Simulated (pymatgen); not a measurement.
# In₂CdO₄ seen with X-rays and with neutrons

In₂CdO₄ (space group Fd3̄m, No. 227); a = 9.166 Å. The two patterns below are simulations from the same structure, for Mo Kα radiation (0.7107 Å) and neutrons of 1.225 Å (without magnetic scattering). The axis Q = 4π sin θ/λ doesn’t depend on the wavelength, so lines of the same planes stand at the same place.

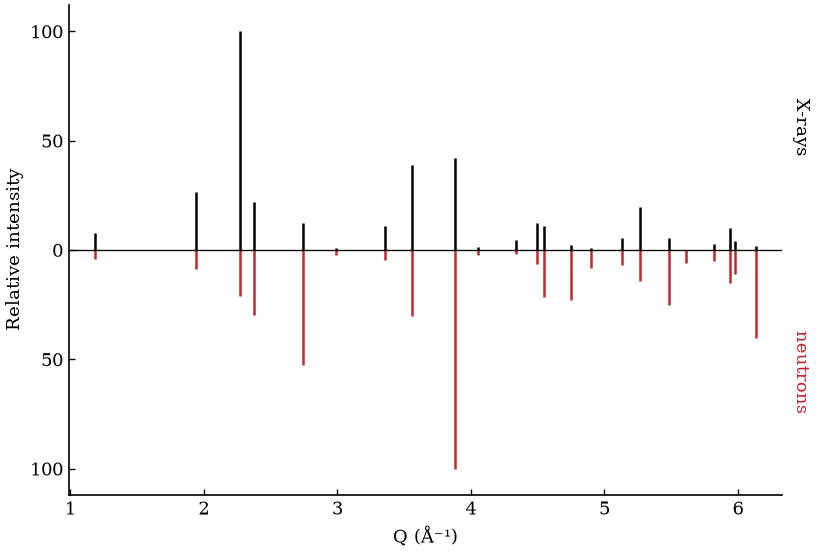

In the range that both cover, (311) (d = 2.764 Å) is the strongest line with X-rays and (440) (d = 1.620 Å) with neutrons. (440) goes from 42 % with X-rays to 100 % with neutrons. (311) goes from 100 % with X-rays to 21 % with neutrons. X-rays scatter from electrons, so In with 49 of them outweighs O with 8, and the atoms' scattering falls off towards high Q. Neutrons scatter from nuclei, without such a fall-off, and with scattering lengths that have nothing to do with the number of electrons: 4.1 fm for In, 4.9 fm for Cd and 5.8 fm for O. The X-ray pattern was computed with B factors of 0.5 to 1.2 Å², the neutron pattern with the atoms at rest. Both patterns are scaled to their strongest line in the range shown; lines under about 0.5 % are missing.

Measured cost of the runs behind these results (pymatgen, CdIn2O4), all on 1 thread of Arm Neoverse V1, shared host:

| run | wall time |
| --- | --- |
| X-ray powder pattern | 1.6 s |
| neutron powder pattern | 1.6 s |
